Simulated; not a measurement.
**Single-point calculation of Al2Ga2As4CO (part 1 of 3)**

System: Al2Ga2As4CO (slab, 10 atoms in the cell).
Method: DFT PBE+D3(BJ), scalar-relativistic, plane waves, PAW, PAW set soft_1, no spin polarisation.

The structure derives from a Materials Project entry. Figures and captions count atoms from 1; the log counts them from 0 in places.

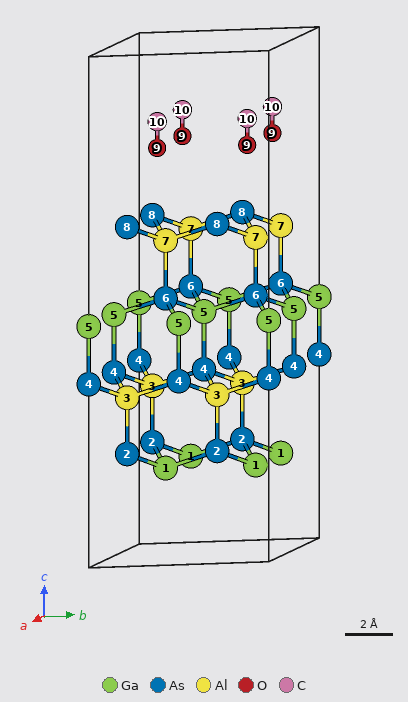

Fig. 1: The input geometry (ball-and-stick view of the 2 × 2 repeat of the cell, with the vacuum cut short, seen slightly off an axis; atoms are numbered from 1 in the order of the input). An atom can appear more than once, as a periodic image.

**Results in brief**

- outcome: converged
- electrons treated: 102
- free energy: −28885.6412 eV
- work function, top face: 6.18 eV
- work function, bottom face: 3.64 eV
- Fermi energy: 0.874 eV
- gap on the k-point mesh: none (metallic)
- work function (upper face): 6.18 eV
- largest force (length of the vector): 1.527 eV/Å
- hardware: 1 thread of Intel Xeon (Granite Rapids), 32 GiB of memory available, shared host
- wall time: 2.8 min
- peak memory: 1 GiB

Notes on the run: the exchange-correlation potential is rough where the density is thin.

**The input**
```yaml
crystal:
  lattice:
    - [4.0106007641, 0.0, 0.0]
    - [-2.005300382, 3.4732821461, 0.0]
    - [0.0, 0.0, 29.2697541615]
  atoms:
    - { symbol: Ga, position: [0.3333333333, 0.6666666667, 0.1366598427] }
    - { symbol: As, position: [0.6666666667, 0.3333333333, 0.1649450296] }
    - { symbol: Al, position: [0.6666666667, 0.3333333333, 0.2487721165] }
    - { symbol: As, position: [0.0, 0.0, 0.276242523] }
    - { symbol: Ga, position: [0.0, 0.0, 0.362241119] }
    - { symbol: As, position: [0.3333333333, 0.6666666667, 0.3892978337] }
    - { symbol: Al, position: [0.3333333333, 0.6666666667, 0.475419795] }
    - { symbol: As, position: [0.6666666667, 0.3333333333, 0.5028998221] }
    - { symbol: O, position: [0.6666666667, 0.6666666667, 0.6190606884] }
    - { symbol: C, position: [0.6666666667, 0.6666666667, 0.6583503932] }
basis:
  ecutwfc: 420
kpoints:
  mp_grid: { grid: [9, 9, 1] }
hamiltonian:
  xc: pbe
  pseudopotentials: { kind: paw, paw: { folder: soft_1 } }
  dispersion: d3bj
scf:
  occupations: { method: gaussian, width: 0.05 }
output:
  forces: true
  eigenvalues: true
  write_density: true
  write_potential: true
  elf: true
  volumetric_format: npy
efield:
  axis: 3
  dipole_correction: true
  ramp_width: 0.04
```

Command:
```bash
dft run input.yaml --threads 1 --pin off --max-ram 3072MiB --backend cpu --events-out ev --progress --plain --runs-dir out
```

**The program's output**
```
Engine: dft, x86_64-unknown-linux-gnu
Pseudopotentials: kind: paw
Pseudopotential: Ga, paw, valence charge 13, recommended cutoff 420 eV (normal), [file]
Pseudopotential: As, paw, valence charge 15, recommended cutoff 420 eV (normal), [file]
Pseudopotential: Al, paw, valence charge 3, recommended cutoff 420 eV (normal), [file]
Pseudopotential: O, paw, valence charge 6, recommended cutoff 420 eV (normal), [file]
Pseudopotential: C, paw, valence charge 4, recommended cutoff 420 eV (normal), [file]
Functional definition: PBE
  parameter kappa = 0.804
  parameter beta = 0.06672455060314922
  exchange = pbe_x(kappa = kappa, mu = beta*pi^2/3)
  correlation = pbe_c(beta = beta)
Crystal: 10 atoms, lattice volume = 407.726 Å³
Basis set: ecut = 420 eV, 8029 PW (Γ), exchange–correlation on 54×54×400 points (8 copies of the dense FFT grid, shifted against one another)
Bands: 62, of which v1, the nominal top of the filled ones, is band 51 counted from 1 (50 counted from 0)
Symmetry: 1 space group operations
Space group: P1 (ITA 1), of the structure as read, at distance tolerance 7.4e-5 Å
k-points: 41 of 81 (time reversal used)
Non-local potential: Ga, projectors of the file, l = 0: 2, l = 1: 2, l = 2: 3, l = 3: 1
Non-local potential: As, projectors of the file, l = 0: 2, l = 1: 2, l = 2: 3, l = 3: 1
Non-local potential: Al, projectors of the file, l = 0: 2, l = 1: 2, l = 2: 1
Non-local potential: O, projectors of the file, l = 0: 2, l = 1: 2, l = 2: 1
Non-local potential: C, projectors of the file, l = 0: 2, l = 1: 2, l = 2: 1
PAW form: soft (Blöchl's): semilocal exchange-correlation on the pseudo side does not see the compensation charge
PAW one-centre angular grid: Ga, 590 points (default); XC on 64 Gauss nodes
PAW one-centre angular grid: As, 590 points (default); XC on 64 Gauss nodes
PAW one-centre angular grid: Al, 110 points (default); XC on 64 Gauss nodes
PAW one-centre angular grid: O, 110 points (default); XC on 64 Gauss nodes
PAW one-centre angular grid: C, 110 points (default); XC on 64 Gauss nodes
Initial wavefunctions: pseudopotential atomic-orbital guess
Functional: x = pbe(κ = 0.804, μ = 0.2195149727645171), c = pbe(β = 0.06672455060314922)
```
